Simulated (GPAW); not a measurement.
## How CdTe absorbs and reflects light

Aim: the dielectric function of CdTe, and the optical constants that follow from it. The cell comes from an older database entry, whose edges can differ from later determinations, mostly by under a per cent.

Calculated with GPAW 26.7.0; DFT, LDA, plane-wave PAW (GPAW data sets), scalar-relativistic, RPA, optical limit.

The database entry behind the starting cell differs from later determinations by our own check (an axis about 1.1 % short against later determinations), so it need not match the best structure at ambient conditions.

## (1) Set-up

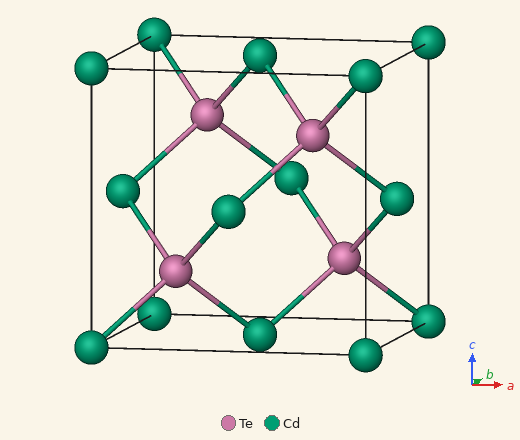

Start, viewed slightly off an axis; tellurium pink, cadmium teal. This picture shows the conventional cell, with its axes. Bonds to atoms that aren't drawn are left out. Some periodic images of atoms are drawn too.

## (2) Ground state

First the ground state: is it a metal or has it a gap?

This step: DFT, LDA, plane-wave PAW (GPAW data sets), scalar-relativistic, ground state (GPAW 26.7.0).

The input, gs.py:

```python
from ase import Atoms
from ase.dft.bandgap import bandgap
from gpaw import GPAW, PW, FermiDirac

atoms = Atoms(['Te', 'Cd'],
              cell=[[0.000000000000, 3.205000000000, 3.205000000000],
                    [3.205000000000, 0.000000000000, 3.205000000000],
                    [3.205000000000, 3.205000000000, 0.000000000000]],
              scaled_positions=[[0.750000000000, 0.750000000000, 0.750000000000],
                                [0.000000000000, 0.000000000000, 0.000000000000]],
              pbc=[True, True, True])
atoms.calc = GPAW(mode=PW(450), xc='LDA', kpts={'size': (6, 6, 6), 'gamma': True},
                  occupations=FermiDirac(0.05), maxiter=150, txt='gs.txt')
print('energy (eV)', atoms.get_potential_energy())
print('Fermi level (eV)', atoms.calc.get_fermi_level())
print('valence electrons', atoms.calc.get_number_of_electrons())
print('gap (eV)', bandgap(atoms.calc, output=None)[0])
print('direct gap (eV)', bandgap(atoms.calc, direct=True, output=None)[0])
atoms.calc.write('gs.gpw')
```

Launch:

```sh
> OMP_NUM_THREADS=1 python gs.py
```

Numbers of over 12 decimals in the logs are rounded to 6 here.

The program printed:

```text
__  _  _
 | _ |_)|_||  |
 |__||  | ||/\| - 26.7.0

Versions:
  Python: 3.12.14
  ASE:    3.29.0
  Numpy:  2.5.5
  Scipy:  1.18.1
  Libxc:  7.0.0

Input parameters:
  mode=PW(ecut=450.000000),
  kpts=MonkhorstPack(size=(6, 6, 6), gamma=True),
  maxiter=150,
  occupations=Occupations(name='fermi-dirac', width=0.05, fixmagmom=False),
  xc=XC(name='LDA')

Diagonalizing LCAO Hamiltonian
Converting LCAO to pw mode

                      Te

       Cd

Atoms  # Å, Bohr magnetons
|   | symbol |        x |        y |        z |    initial magnetic moments |
| 0 |     Te | 4.807500 | 4.807500 | 4.807500 | ( 0.0000,  0.0000,  0.0000) |
| 1 |     Cd | 0.000000 | 0.000000 | 0.000000 | ( 0.0000,  0.0000,  0.0000) |

Unit cell  # Å
| periodic |        x |        y |        z |  lengths |    angles |
|      yes | 0.000000 | 3.205000 | 3.205000 | 4.532554 | 60.000000 |
|      yes | 3.205000 | 0.000000 | 3.205000 | 4.532554 | 60.000000 |
|      yes | 3.205000 | 3.205000 | 0.000000 | 4.532554 | 60.000000 |

Number of symmetries: 24
Symmetry operations  # r_c * U_cc + t_c -> r_c
|    | kind |            matrix            |
|  0 |  E   |  1, 0, 0,  0, 1, 0,  0, 0, 1 |
|  1 |  σ   |  1, 0, 0,  0, 0, 1,  0, 1, 0 |
|  2 |  σ   |  1, 0,-1,  0, 1,-1,  0, 0,-1 |
|  3 |  C3  |  1, 0,-1,  0, 0,-1,  0, 1,-1 |
|  4 |  C3  |  1,-1, 0,  0,-1, 1,  0,-1, 0 |
|  5 |  σ   |  1,-1, 0,  0,-1, 0,  0,-1, 1 |
|  6 |  σ   |  0, 1, 0,  1, 0, 0,  0, 0, 1 |
|  7 |  C3  |  0, 1, 0,  0, 0, 1,  1, 0, 0 |
|  8 |  C2  |  0, 1,-1,  1, 0,-1,  0, 0,-1 |
|  9 |  S4  |  0, 1,-1,  0, 0,-1,  1, 0,-1 |
| 10 |  C3  |  0, 0, 1,  1, 0, 0,  0, 1, 0 |
| 11 |  σ   |  0, 0, 1,  0, 1, 0,  1, 0, 0 |
| 12 |  S4  |  0, 0,-1,  1, 0,-1,  0, 1,-1 |
| 13 |  C3  |  0, 0,-1,  0, 1,-1,  1, 0,-1 |
| 14 |  S4  |  0,-1, 1,  1,-1, 0,  0,-1, 0 |
| 15 |  C2  |  0,-1, 1,  0,-1, 0,  1,-1, 0 |
| 16 |  C3  |  0,-1, 0,  1,-1, 0,  0,-1, 1 |
| 17 |  S4  |  0,-1, 0,  0,-1, 1,  1,-1, 0 |
| 18 |  S4  | -1, 1, 0, -1, 0, 1, -1, 0, 0 |
| 19 |  C3  | -1, 1, 0, -1, 0, 0, -1, 0, 1 |
| 20 |  C3  | -1, 0, 1, -1, 1, 0, -1, 0, 0 |
| 21 |  S4  | -1, 0, 1, -1, 0, 0, -1, 1, 0 |
| 22 |  σ   | -1, 0, 0, -1, 1, 0, -1, 0, 1 |
| 23 |  C2  | -1, 0, 0, -1, 0, 1, -1, 1, 0 |

BZ-sampling:
  Number of BZ points: 216
  Number of IBZ points: 16

  Monkhorst-Pack size: [6, 6, 6]
  Monkhorst-Pack shift: [0.083333, 0.083333, 0.083333]

K-points  # in reciprocal-cell coordinates
|     |                                coordinates |     weight |
|   0 | (  0.00000000,   0.00000000,   0.00000000) | 0.00462963 |
|   1 | (  0.16666667,   0.16666667,   0.00000000) | 0.02777778 |
|   2 | (  0.16666667,   0.16666667,   0.16666667) | 0.03703704 |
|   3 | (  0.33333333,   0.16666667,   0.16666667) | 0.05555556 |
|   4 | (  0.33333333,   0.33333333,  -0.33333333) | 0.05555556 |
|   5 | (  0.33333333,   0.33333333,   0.00000000) | 0.02777778 |
|   6 | (  0.33333333,   0.33333333,   0.16666667) | 0.11111111 |
|   7 | (  0.33333333,   0.33333333,   0.33333333) | 0.03703704 |
|   8 | (  0.50000000,   0.33333333,  -0.33333333) | 0.11111111 |
|   9 | (  0.50000000,   0.33333333,  -0.16666667) | 0.05555556 |
| ... |                                            |            |
|  15 | (  0.50000000,   0.50000000,   0.50000000) | 0.01851852 |

Plane wave coefficients: 1458
Cutoff: 450.000000 eV

Spin-components: 1 (collinear spins)
Bands:           13
Projectors:      11
Spin-degeneracy: 2
Datatype:        complex128

Parallelization:
  kpt:    1
  domain: 1
  band:   1

Density:
  Valence electrons: 18.0
  Components: 1
  Grid points: [24 24 24]
  Charge: 0.0  # |e|

Potential:
  Grid points: [24 24 24]

species:
  Te:
    name:    Tellurium
    id:
    Z:       52.0
    valence: 6
    core:    46
    charge:  0.0  # [|e|]
    compensation charges:
      type: gauss
      rc: 0.36  # [Å]
      lmax: 2
    cutoffs:
      filter: 2.09  # [Å]
      core: 3.17  # [Å]
    projectors
    | kind |    occ | energy [eV] | rcut [Å] |
    |   5s |  2.000 |     -15.337 |    1.180 |
    |   5p |  4.000 |      -6.113 |    1.196 |
    |    s |        |      11.875 |    1.180 |
    |    p |        |      21.098 |    1.196 |
    |    d |        |       0.000 |    1.238 |

    Using partial waves for Te as LCAO basis

  Cd:
    name:    Cadmium
    id:
    Z:       48.0
    valence: 12
    core:    36
    charge:  0.0  # [|e|]
    compensation charges:
      type: gauss
      rc: 0.38  # [Å]
      lmax: 2
    cutoffs:
      filter: 2.12  # [Å]
      core: 2.62  # [Å]
    projectors
    | kind |    occ | energy [eV] | rcut [Å] |
    |   5s |  2.000 |      -5.950 |    1.191 |
    |   5p |  0.000 |      -1.328 |    1.228 |
    |   4d | 10.000 |     -11.904 |    1.164 |
    |    s |        |      21.261 |    1.191 |
    |    p |        |      25.883 |    1.228 |
    |    d |        |      15.307 |    1.164 |

    Using partial waves for Cd as LCAO basis

Reference energy: -336673.462795  # eV

eigensolver:
  PPCG
  Converge bands: occupied
  niter=2

density mixing:
  MSR1-Mixer
  Pratt-step length: 0.05
  Maximum mixing coefficient: 0.75
  Old densities: 10
  SVD Regularization: 0.005
  Good broyden scale: 1.0
  Trust region scale: 1.0
  Backstep threshold: 4.0
  History deletion threshold: 6.0
  Fourier metric: weight=20.0, sigma=0.015

occupation numbers:
  Fermi-Dirac:
    width: 0.0500  # eV

poisson solver:
  ecut: 3600.000000  # eV

xc functional:
  name: None

convergence criteria:
- Maximum [total energy] change in last 3 cyles: 0.0005 eV / valence electron
- Maximum integral of absolute [dens]ity change: 0.0001 electrons / valence electron
- Maximum integral of absolute [eigenst]ate change: 4e-08 eV^2 / valence electron
maximum number of iterations: 150

SCF iterations
|iter     |      energy | eigst |  dens |
|iter:   1||   -6.524414 | -0.34 |       |
|iter:   2||   -6.481375 | -2.32 | -1.28 |
|iter:   3||   -6.306264 | -1.43 | -1.32 |
|iter:   4||   -6.298122 | -3.01 | -1.76 |
|iter:   5||   -6.296820 | -3.58 | -2.21 |
|iter:   6||   -6.296811c| -5.09 | -2.89 |
|iter:   7||   -6.296812c| -6.48 | -3.57 |
|iter:   8||   -6.296812c| -7.58c| -4.20c|

Converged in 8 steps
SCF loop duration: 4.101 s (0.513 s/step)
Energy contributions relative to reference atoms: (reference = -336673.462795)

Energy contributions:
  Kinetic:          17.532628
  Coulomb:         -15.925272
  Zero:              0.244046
  External:          0.000000
  Xc:               -8.148200
  Entropy:          -0.000027
  Spinorbit:         0.000000
  ----------------------------
  Free energy:      -6.296825
  Extrapolated:     -6.296812

dipole moment: (-16.657093, -16.657093, -16.657093)  # |e|*Ang

Fermi level: 4.110
Eigenvalues  # (at kpt = [0.000, 0.000, 0.000])
| band index |      eig [eV] | occ [0-2] |
|          0 |        -7.681 |     2.000 |
|          1 |        -4.573 |     2.000 |
|          2 |        -4.573 |     2.000 |
|          3 |        -4.573 |     2.000 |
|          4 |        -4.280 |     2.000 |
|          5 |        -4.280 |     2.000 |
|          6 |         3.777 |     1.997 |
|          7 |         3.777 |     1.997 |
|          8 |         3.777 |     1.997 |
|          9 |         4.385 |     0.008 |
|         10 |         8.267 |     0.000 |
|         11 |         8.267 |     0.000 |
|         12 |         8.267 |     0.000 |

Gap: 0.608 eV
Transition (v -> c):
  (s=0, k=0, n=8, [0.00, 0.00, 0.00]) -> (s=0, k=0, n=9, [0.00, 0.00, 0.00])
No difference between direct/indirect transitions

--- standard output ---
energy (eV) -6.296812
Fermi level (eV) 4.109931
valence electrons 18.0
gap (eV) 0.608016
direct gap (eV) 0.608016
```

Elapsed: 5.2 s, on 1 thread of Arm Neoverse V2, shared host; peak memory 0.14 GiB.

Read-outs, printed or worked out from the files:

```
energy                 : -6.297 eV
Fermi energy           : 4.110 eV
gap on the k-mesh      : 0.6080 eV
direct gap on the mesh : 0.6080 eV
electrons              : 18
```

There is a gap, 0.61 eV on this mesh (points off the mesh can give less), so no carriers' term is needed.

## (3) Bands for the response

The response needs many more empty bands than the density does.

This step: DFT, LDA, plane-wave PAW (GPAW data sets), scalar-relativistic, bands at fixed density (GPAW 26.7.0).

The input, nscf.py:

```python
from ase.dft.bandgap import bandgap
from gpaw import GPAW, FermiDirac

calc = GPAW('gs.gpw').fixed_density(kpts={'size': (12, 12, 12), 'gamma': True}, nbands=48, convergence={'bands': 42},
                                    occupations=FermiDirac(0.001), txt='nscf.txt')
print('gap (eV)', bandgap(calc, output=None)[0])
print('direct gap (eV)', bandgap(calc, direct=True, output=None)[0])
print('top band over the Fermi level (eV)', min(calc.get_eigenvalues(kpt=k)[41] for k in range(len(calc.get_ibz_k_points()))) - calc.get_fermi_level())
calc.write('full.gpw', mode='all')
```

Launch:

```sh
> OMP_NUM_THREADS=1 python nscf.py
```

The program printed:

```text
Diagonalizing LCAO Hamiltonian
Converting LCAO to pw mode
convergence criteria:
- Maximum integral of absolute [eigenst]ate change: 4e-08 eV^2 / valence electron
maximum number of iterations: 150

SCF iterations
|iter     |      energy | eigst |  dens |
|iter:   1||             | +3.67 |       |
|iter:   2||             | +2.31 |       |
|iter:   3||             | +1.36 |       |
|iter:   4||             | +0.33 |       |
|iter:   5||             | -0.56 |       |
|iter:   6||             | -1.38 |       |
|iter:   7||             | -2.11 |       |
|iter:   8||             | -2.83 |       |
|iter:   9||             | -3.54 |       |
|iter:  10||             | -4.27 |       |
|iter:  11||             | -5.00 |       |
|iter:  12||             | -5.72 |       |
|iter:  13||             | -6.40 |       |
|iter:  14||             | -7.02 |       |
|iter:  15||             | -7.50c|       |
SCF steps: 15
  __  _  _
 | _ |_)|_||  |
 |__||  | ||/\| - 26.7.0

Versions:
  Python: 3.12.14
  ASE:    3.29.0
  Numpy:  2.5.5
  Scipy:  1.18.1
  Libxc:  7.0.0

Input parameters:
  mode=PW(ecut=450.000000),
  convergence={'bands': 42},
  gpts=array([24, 24, 24]),
  kpts=MonkhorstPack(size=(12, 12, 12), gamma=True),
  maxiter=150,
  nbands=48,
  occupations=Occupations(name='fermi-dirac', width=0.001, fixmagmom=False),
  parallel={},
  xc=XC(name='LDA')

--- standard output ---
gap (eV) 0.608016
direct gap (eV) 0.608016
top band over the Fermi level (eV) 29.976780
```

Wall time 2.1 min (1 thread); peak memory 0.25 GiB.

## (4) Dielectric function, RPA

Local fields let the induced charge screen the field inside the cell, which as a rule lowers ε, most along directions where the density is uneven.

This step: DFT, LDA, plane-wave PAW (GPAW data sets), scalar-relativistic, RPA, optical limit (GPAW 26.7.0).

The input, df.py:

```python
from gpaw.response.df import DielectricFunction

df = DielectricFunction('full.gpw', frequencies={'type': 'nonlinear', 'domega0': 0.03, 'omega2': 8},
                        ecut=50,
                        eta=0.15,
                        nbands=42,
                        txt='df.txt')
for direction in ['x']:
    df.get_dielectric_function(xc='RPA', direction=direction, filename=f'df_{direction}.csv')
```

Launch:

```sh
> OMP_NUM_THREADS=1 python df.py
```

The program printed:

```text
Using integrator: PointIntegrator
NonLinearFrequencyDescriptor(from 0.000 to 44.848 eV, 451 points)
Nonperiodic BCs:  [False False False]
Using integrator: PointIntegrator
NonLinearFrequencyDescriptor(from 0.000 to 44.848 eV, 451 points)
Nonperiodic BCs:  [False False False]

Calculating chi0 body with:
    Ground state adapter containing:
    Number of spins: 1
    Number of kpoints: 1728
    Number of irreducible kpoints: 72
    Number of completely occupied states: 9
    Number of partially occupied states: 9

    Linear response parametrization:
    q_c: [0.0, 0.0, 0.0]
    Number of frequency points: 451
    Planewave cutoff: 50.0
    Number of bands: 42
    Number of planewaves: 59
    Broadening (eta): 0.15

Integrating chi0 body.

Symmetries of q_c:
    Direct symmetries (Uq -> q): 24
    Indirect symmetries (TUq -> q): 24
In total 48 allowed symmetries.

72 groups of equivalent kpoints. 95.833333% reduction.

Integral kind: spectral function

Calculating chi0 optical extensions with:
    Ground state adapter containing:
    Number of spins: 1
    Number of kpoints: 1728
    Number of irreducible kpoints: 72
    Number of completely occupied states: 9
    Number of partially occupied states: 9

    Linear response parametrization:
    Number of frequency points: 451
    Planewave cutoff: 50.0
    Number of bands: 42
    Number of planewaves: 59
    Broadening (eta): 0.15
Integrating chi0 head and wings.

Symmetries of q_c:
    Direct symmetries (Uq -> q): 24
    Indirect symmetries (TUq -> q): 24
In total 48 allowed symmetries.

72 groups of equivalent kpoints. 95.833333% reduction.

Integral kind: spectral function wings
```

Wall time 15 s (1 thread); peak memory 0.3 GiB.

This step gave:

* electronic dielectric constant ε∞, mean over x, y and z (by symmetry where fewer were run): 9.562
* centre of weight of the strongest loss peak in the window: 14.13 eV

Some rows of df_x.csv (energy; Re and Im without local fields; Re and Im with them):

```text
0.000000, 10.546850, 0.000000, 9.562159, 0.000000
0.651243, 9.467431, 2.552569, 8.448215, 2.542378
1.347938, 9.809014, 2.867804, 8.676562, 2.788191
2.095014, 11.477913, 3.685953, 10.040137, 3.375075
2.898142, 8.973765, 9.058669, 7.778991, 8.104604
3.763875, 7.447712, 7.722986, 5.697764, 6.432543
4.699832, 1.109335, 12.500552, 1.671919, 10.088840
5.714917, -0.280622, 8.421309, 0.468421, 6.004761
6.819608, -2.933763, 4.450143, -1.817826, 4.126908
8.026317, -1.888223, 2.004391, -1.486483, 1.982298
9.349861, -1.119448, 1.386657, -0.739666, 1.389910
10.808071, -0.494544, 0.950263, -0.241528, 0.924013
12.422601, -0.019672, 0.661013, 0.070748, 0.637076
14.220012, -0.050587, 0.544764, 0.153675, 0.591476
16.233242, 0.267642, 0.425479, 0.360514, 0.472983
18.503643, 0.450323, 0.335237, 0.551392, 0.374176
21.083856, 0.487930, 0.243229, 0.584368, 0.304338
24.041937, 0.598664, 0.211249, 0.655082, 0.247368
27.467452, 0.673701, 0.173734, 0.700647, 0.231388
```

The Im ε, E ∥ x has structure finer than the step of the table below, so its rows give means over 2 eV, whole bins alone (the curve runs from 0 to 29.9 eV). Peaks (eV: height): 0.6: 2.69, 3.0: 8.28, 4.4: 13.2, 6.0: 7.01.

Sum at mesh points, not converged in k; values under the direct gap are tails of Lorentzian lines. Im ε, E ∥ x against photon energy; means over each step:

| photon energy (eV) | Im ε, E ∥ x |
| --- | --- |
| 2 | 4.14 |
| 4 | 8.44 |
| 6 | 5.55 |
| 8 | 2.35 |
| 10 | 1.14 |
| 12 | 0.774 |
| 14 | 0.601 |
| 16 | 0.425 |
| 18 | 0.358 |
| 20 | 0.357 |
| 22 | 0.296 |
| 24 | 0.250 |
| 26 | 0.232 |
| 28 | 0.216 |

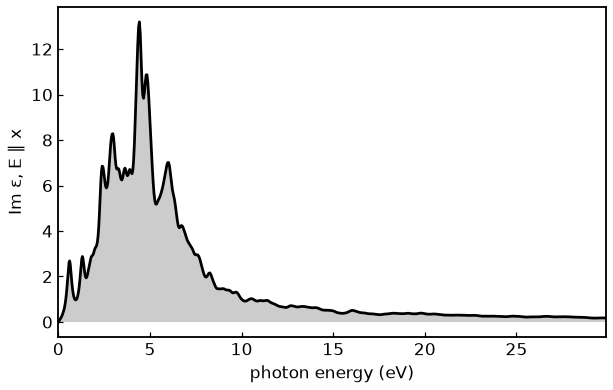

Im ε, E ∥ x against photon energy.

The reflectivity at normal incidence, E ∥ x has structure finer than the step of the table below, so its rows give means over 2 eV, whole bins alone (the curve runs from 0 to 29.9 eV). Peaks (eV: height): 5.0: 46.4, 7.9: 45.0, 8.5: 43.3.

Sum at mesh points, not converged in k. Reflectivity at normal incidence, E ∥ x against photon energy; means over each step:

| photon energy (eV) | reflectivity at normal incidence, E ∥ x (%) |
| --- | --- |
| 2 | 28.7 |
| 4 | 34.3 |
| 6 | 39.0 |
| 8 | 40.8 |
| 10 | 29.8 |
| 12 | 19.1 |
| 14 | 12.1 |
| 16 | 6.86 |
| 18 | 3.53 |
| 20 | 2.92 |
| 22 | 2.20 |
| 24 | 1.61 |
| 26 | 1.28 |
| 28 | 1.24 |

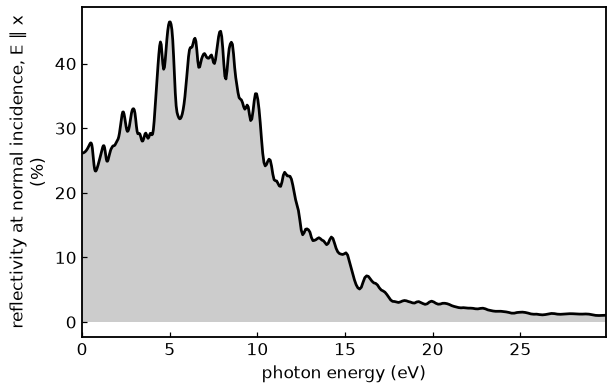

Reflectivity at normal incidence, E ∥ x, plotted against photon energy.

Sum at mesh points, not converged in k; values under the direct gap are tails of Lorentzian lines. Table of loss function −Im 1/ε at q → 0, E ∥ x by energy loss; read off at these points:

```csv
energy loss (eV),"loss function −Im 1/ε at q → 0, E ∥ x"
0.00,0
2.50,0.0589
5.00,0.106
7.50,0.260
10.00,0.717
12.50,1.49
15.00,1.67
16.34,1.36
17.50,0.921
20.00,0.823
22.50,0.608
25.00,0.492
27.50,0.426
```

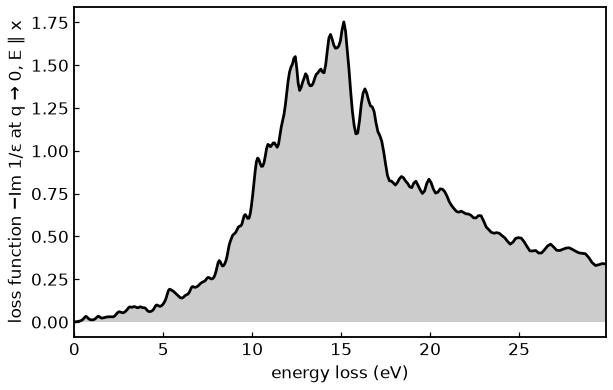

Loss function −Im 1/ε at q → 0, E ∥ x against energy loss.

The Im ε, E ∥ x has structure finer than the step of the table below, so its rows give means over 2 eV, whole bins alone (the curve runs from 0 to 29.9 eV). Peaks (eV: height): without local fields 2.9: 9.18, 4.4: 16.8, 5.9: 8.87; with local fields 0.6: 2.69, 3.0: 8.28, 4.4: 13.2, 6.0: 7.01.

Sum at mesh points, not converged in k; values under the direct gap are tails of Lorentzian lines. The Im ε, E ∥ x by photon energy; means over each step:

```csv
photon energy (eV),without local fields,with local fields
2,4.52,4.14
4,10.2,8.44
6,6.63,5.55
8,2.34,2.35
10,1.15,1.14
12,0.753,0.774
14,0.610,0.601
16,0.418,0.425
18,0.344,0.358
20,0.321,0.357
22,0.239,0.296
24,0.210,0.250
26,0.166,0.232
28,0.158,0.216
```

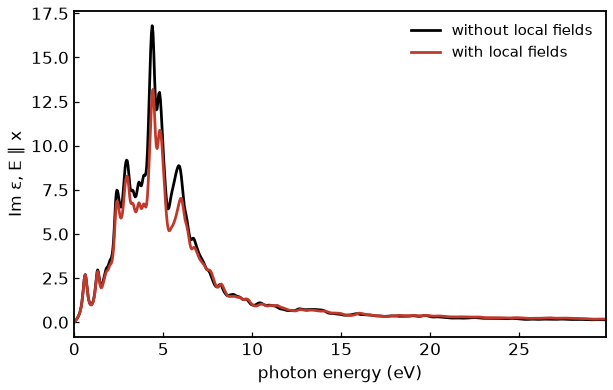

Im ε, E ∥ x, plotted against photon energy.

Optical constants at common wavelengths, from n + ik = √ε:

```
wavelength (nm)     n      k  R (%)     1/α
           1550  2.85  0.231   23.4  536 nm
            800  3.02  0.326   25.8  195 nm
            633  3.15  0.496   27.9  102 nm
            532  3.37  0.935   32.5   45 nm
            450  3.15  1.053   31.3   34 nm
            248  1.85  2.386   46.4  8.3 nm
            193  1.25  1.959   43.8  7.8 nm
```

Below the direct gap, k and the depth come from the tails of the Lorentzian lines, not from transitions.

Rows near the edge hang on the gap, which this functional as a rule makes too small, and phonon-assisted absorption is left out.

## (5) What came out

| Property | Result |
| --- | --- |
| electronic dielectric constant ε∞, mean over x, y and z (by symmetry where fewer were run) (RPA) | 9.56 |
| centre of weight of the strongest loss peak in the window, first axis | 14.1 eV |

What this shows: At this level (LDA, RPA) CdTe has ε∞ = 9.56 and n = 2.85 at 1550 nm. On the mesh the gap is 0.61 eV and the least direct gap 0.61 eV. Local fields change the static value along x from 10.55 to 9.56 (-9 %). Excitons and phonon-assisted transitions are missing; LDA gaps are as a rule too small, which pulls the onset down and ε∞ up. Spin-orbit coupling is left out although heavy atoms are present. The curves end at 30 eV, about where the summed bands run out. In this version of GPAW the matrix elements of the optical limit are incomplete, which can lower ε − 1 by up to a tenth where first-row anions or d states rule, and shift it by more in d metals. The sum runs over mesh points 0.14 Å⁻¹ apart with no interpolation, so peaks are partly noise of the mesh; over so small a direct gap single mesh points weigh heavily, so ε∞, n and their changes from run to run can be far off.

[Machine, clock and banner lines and Python warnings are left out of the logs.]

[Logs are printed without paths, hosts, clocks, repeated set-up lines and the standing remarks that a program may print on its own settings, such as how far it seeks lower states.]

[Hosts, paths, dates, database ids (printed as entryN), source tags and the programs' standing remarks are cut or masked in the printed files.]
